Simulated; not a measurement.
**The cluster Zn₂O+ (doublet): single points with varied inputs**

Aim: run the cluster Zn₂O+ (doublet) under a spread of inputs, and see what each costs and gives.

Computed with an electronic-structure code, Gaussian basis. Level: the settings change from run to run.

1 further run of the same task is left out (set aside as unsound or not needed). Runs told in other sessions of the task aren't counted.

**1. The geometry**

The geometry comes from an earlier relaxation with PBE-D4 in a triple-zeta def2 set; it is a stationary point.

3 atoms, charge 1, spin multiplicity 2.

Atoms are counted from 1 here; the program's logs count them from 0.

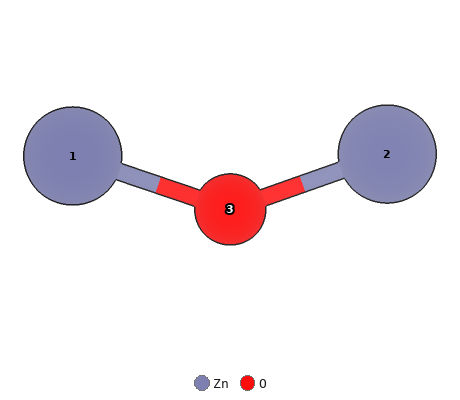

The structure; zinc blue, oxygen red; atoms are numbered from 1 in the order of the file.

As a file:

```
Zn   -0.5508    0.7750    1.4217
Zn    0.8882   -0.7994   -1.2236
O    -0.3374    0.0244   -0.1980
```

**2. LC-wPBE/def2-TZVPD**

Set apart from the defaults: atoms shaken by 0.08 Å, the search for lower states set to off.

The input, in.yaml:

```yaml
crystal:
  periodic: [false, false, false]
  atoms:
    - {symbol: Zn, position_ang: [-0.457434, 0.889344, 1.359055]}
    - {symbol: Zn, position_ang: [0.920418, -0.835524, -1.285450]}
    - {symbol: O, position_ang: [-0.253258, -0.028607, -0.396422]}
basis:
  gaussian: {orbitals: def2-TZVPD}
total_charge: 1
magnetization: {spin_polarized: true, initial_magnetization: 1}
hamiltonian: {xc: {name: LC-wPBE}}
scf: {lower_state_search: off}
```

Command:

```sh
$ dft run in.yaml --threads 4 --pin off --events-out ev --progress --plain --max-ram 3916MiB
```

Output:

```text
Functional definition: LC-wPBE
  name "LC-wPBE"
  cite "Vydrov & Scuseria, J. Chem. Phys. 125, 234109 (2006) doi:10.1063/1.2409292"
  cite "Heyd & Scuseria, J. Chem. Phys. 120, 7274 (2004) doi:10.1063/1.1668634"
  cite "Ernzerhof & Perdew, J. Chem. Phys. 109, 3313 (1998) doi:10.1063/1.476928"
  cite "Perdew, Burke & Ernzerhof, Phys. Rev. Lett. 77, 3865 (1996) doi:10.1103/PhysRevLett.77.3865"
  parent pbe
  parameter omega = 0.4/bohr
  exchange = pbe_x_sr(omega) + exact_x_lr(omega)
  correlation = pbe_c
these checks for a lower state are left out or cut short: stability, starts, cluster_reference, orbital_swaps, neighbouring_geometries, increment
1112 factors; their error is unknown
268 factors; integrals over basis functions are off by at most 5.6e-4 eV
mean field evaluation 1: about -98836.3239 eV, gradient 9.3e1 eV
mean field evaluation 2: about -98679.8284 eV, gradient 1.5e2 eV
mean field evaluation 4: about -98863.2122 eV, gradient 2.3e1 eV
mean field evaluation 8: about -98864.2768 eV, gradient 4.8e-1 eV
mean field evaluation 16: about -98864.2189 eV, gradient 3.2e-2 eV
mean field evaluation 32: about -98864.2190 eV, gradient 8.1e-6 eV
mean field -98864.21897063 eV, -3633.1930345962 hartree, gradient 8.1e-6 eV, S^2 0.761038; 0 other end points of the search recorded, 0 dependent functions left out
reference -98864.21897064 eV, -3633.1930345965 hartree; 34, 33 occupied and 108, 109 virtual orbitals, 1112 factors
Total energy: -98864.21897064 eV, -3633.1930345965 hartree
Checks for a lower state left out: stability, starts, cluster_reference, orbital_swaps, neighbouring_geometries, increment
```

Run time: 3.7 s. Hardware: 4 threads of Arm Neoverse N1, shared host.

⟨S²⟩ 0.761.

**3. B3LYP/def2-SVP**

This run has relativity set to none, the search for lower states set to light.

The input, in.yaml:

```yaml
crystal:
  periodic: [false, false, false]
  atoms:
    - {symbol: Zn, position_ang: [-0.550835, 0.775036, 1.421668]}
    - {symbol: Zn, position_ang: [0.888225, -0.799405, -1.223623]}
    - {symbol: O, position_ang: [-0.337390, 0.024370, -0.198045]}
basis:
  gaussian: {orbitals: def2-SVP}
total_charge: 1
magnetization: {spin_polarized: true, initial_magnetization: 1}
hamiltonian: {xc: {name: B3LYP}, pseudopotentials: {relativity: none}}
scf: {lower_state_search: light}
output: {forces: true}
```

Launched as before.

Output:

```text
Functional definition: B3LYP
  name "B3LYP"
  cite "Stephens, Devlin, Chabalowski & Frisch, J. Phys. Chem. 98, 11623 (1994) doi:10.1021/j100096a001"
  cite "Becke, Phys. Rev. A 38, 3098 (1988) doi:10.1103/PhysRevA.38.3098"
  cite "Lee, Yang & Parr, Phys. Rev. B 37, 785 (1988) doi:10.1103/PhysRevB.37.785"
  cite "Vosko, Wilk & Nusair, Can. J. Phys. 58, 1200 (1980) doi:10.1139/p80-159"
  parameter a0 = 0.2
  parameter ax = 0.72
  parameter ac = 0.81
  exchange = (1 - a0 - ax)*slater_x + ax*b88_x + a0*exact_x
  correlation = (1 - ac)*vwn_rpa_c + ac*lyp_c
721 factors; integrals over basis functions are off by at most 7.3e-4 eV
mean field evaluation 1: about -98833.6395 eV, gradient 8.8e1 eV
mean field evaluation 2: about -98637.8784 eV, gradient 1.5e2 eV
mean field evaluation 4: about -98863.1975 eV, gradient 2.3e1 eV
mean field evaluation 8: about -98864.9162 eV, gradient 4.4e-1 eV
mean field evaluation 16: about -98864.9900 eV, gradient 4.8e-3 eV
mean field -98864.99004616 eV, -3633.2213710991 hartree, gradient 3.4e-5 eV, S^2 0.757664; 0 other end points of the search recorded, 0 dependent functions left out
the calculation of the forces begins
reference -98864.99029433 eV, -3633.2213802194 hartree; 34, 33 occupied and 42, 43 virtual orbitals, 721 factors
Total energy: -98864.99029433 eV, -3633.2213802194 hartree
Atom 0 at    -0.550835     0.775036     1.421668 Å, force     0.017180    -0.112101    -0.253025 eV/Å
Atom 1 at     0.888225    -0.799405    -1.223623 Å, force    -0.199800     0.125291     0.145828 eV/Å
Atom 2 at    -0.337390     0.024370    -0.198045 Å, force     0.182620    -0.013190     0.107198 eV/Å
Dipole moment:     0.376510    -0.027194     0.221010 e Å
```

Wall time 2.8 s (4 threads of Arm Neoverse N1, shared host).

Largest force 0.277 eV/Å, ⟨S²⟩ 0.758.

**4. wB97X-V/def2-mTZVPP**

Options: multiplicity 4, the search for lower states set to off.

The input, in.yaml:

```yaml
crystal:
  periodic: [false, false, false]
  atoms:
    - {symbol: Zn, position_ang: [-0.550835, 0.775036, 1.421668]}
    - {symbol: Zn, position_ang: [0.888225, -0.799405, -1.223623]}
    - {symbol: O, position_ang: [-0.337390, 0.024370, -0.198045]}
basis:
  gaussian: {orbitals: def2-mTZVPP}
total_charge: 1
magnetization: {spin_polarized: true, initial_magnetization: 3}
hamiltonian: {xc: {name: wB97X-V}}
scf: {lower_state_search: off}
output: {forces: true}
```

Launched as before.

Output:

```text
Functional definition: wB97X-V
  name "wB97X-V"
  cite "Mardirossian & Head-Gordon, Phys. Chem. Chem. Phys. 16, 9904 (2014) doi:10.1039/C3CP54374A"
  cite "Becke, J. Chem. Phys. 107, 8554 (1997) doi:10.1063/1.475007"
  cite "Vydrov & Van Voorhis, J. Chem. Phys. 133, 244103 (2010) doi:10.1063/1.3521275"
  parameter omega = 0.3/bohr
  parameter cx = 0.167
  parameter cx1 = 0.603
  parameter cx2 = 1.194
  parameter css0 = 0.556
  parameter css1 = -0.257
  parameter cos0 = 1.219
  parameter cos1 = -1.850
  parameter b = 6.0
  parameter c = 0.01
  exchange = spin_sum(e_x_unif_sr(omega)*poly(b97_u_x, 1 - cx, cx1, cx2)) + cx*exact_x_sr(omega) + exact_x_lr(omega)
  correlation = spin_sum(e_c_pw_same_spin*poly(b97_u_same, css0, css1))
      + integral(e_c_pw_opposite_spin*poly(b97_u_opposite, cos0, cos1)) + vv10(b, c)
these checks for a lower state are left out or cut short: stability, starts, cluster_reference, orbital_swaps, neighbouring_geometries, increment
942 factors; integrals over basis functions are off by at most 1.8e-4 eV
159 factors; integrals over basis functions are off by at most 1.3e-5 eV
mean field evaluation 1: about -98836.5147 eV, gradient 9.4e1 eV
mean field evaluation 2: about -98728.4821 eV, gradient 1.7e2 eV
mean field evaluation 4: about -98864.2909 eV, gradient 5.0e0 eV
mean field evaluation 8: about -98864.5669 eV, gradient 4.6e-1 eV
mean field evaluation 16: about -98864.5705 eV, gradient 1.8e-3 eV
mean field evaluation 32: about -98866.5822 eV, gradient 1.7e-2 eV
mean field -98866.58229367 eV, -3633.2798851158 hartree, gradient 4.2e-6 eV, S^2 3.756066; 0 other end points of the search recorded, 0 dependent functions left out
the calculation of the forces begins
reference -98866.58229666 eV, -3633.2798852259 hartree; 35, 32 occupied and 55, 58 virtual orbitals, 942 factors
Total energy: -98866.58229666 eV, -3633.2798852259 hartree
Atom 0 at    -0.550835     0.775036     1.421668 Å, force    -0.450328     1.221133     2.556639 eV/Å
Atom 1 at     0.888225    -0.799405    -1.223623 Å, force     1.876057    -1.324110    -1.719741 eV/Å
Atom 2 at    -0.337390     0.024370    -0.198045 Å, force    -1.425729     0.102977    -0.836899 eV/Å
Dipole moment:     0.061739    -0.004459     0.036241 e Å
Checks for a lower state left out: stability, starts, cluster_reference, orbital_swaps, neighbouring_geometries, increment
```

Run time: 12 s. Hardware: 4 threads of Arm Neoverse N1, shared host.

Largest force 2.869 eV/Å, ⟨S²⟩ 3.756.

**5. All runs side by side**

```csv
level,charge,multiplicity,geometry,functions,energy (eV),time
LC-wPBE/def2-TZVPD,1,2,shaken,142,-98864.219,3.7 s
B3LYP/def2-SVP,1,2,relaxed,76,-98864.990,2.8 s
wB97X-V/def2-mTZVPP,1,4,relaxed,90,-98866.582,12 s
```

**6. Outcome**

```
quantity                      value
    runs                          3
quickest      B3LYP/def2-SVP, 2.8 s
 slowest  wB97X-V/def2-mTZVPP, 12 s
```

The runs differ in state or geometry as well as level, so their energies can't be set against each other. Run time spans a factor of 4, from B3LYP/def2-SVP to wB97X-V/def2-mTZVPP. The jobs differ in tasks and options as well as level. At the PBE-D4/def2-TZVP geometry and in the same state, the sound runs without point charges leave forces up to 0.28 eV/Å (B3LYP/def2-SVP).
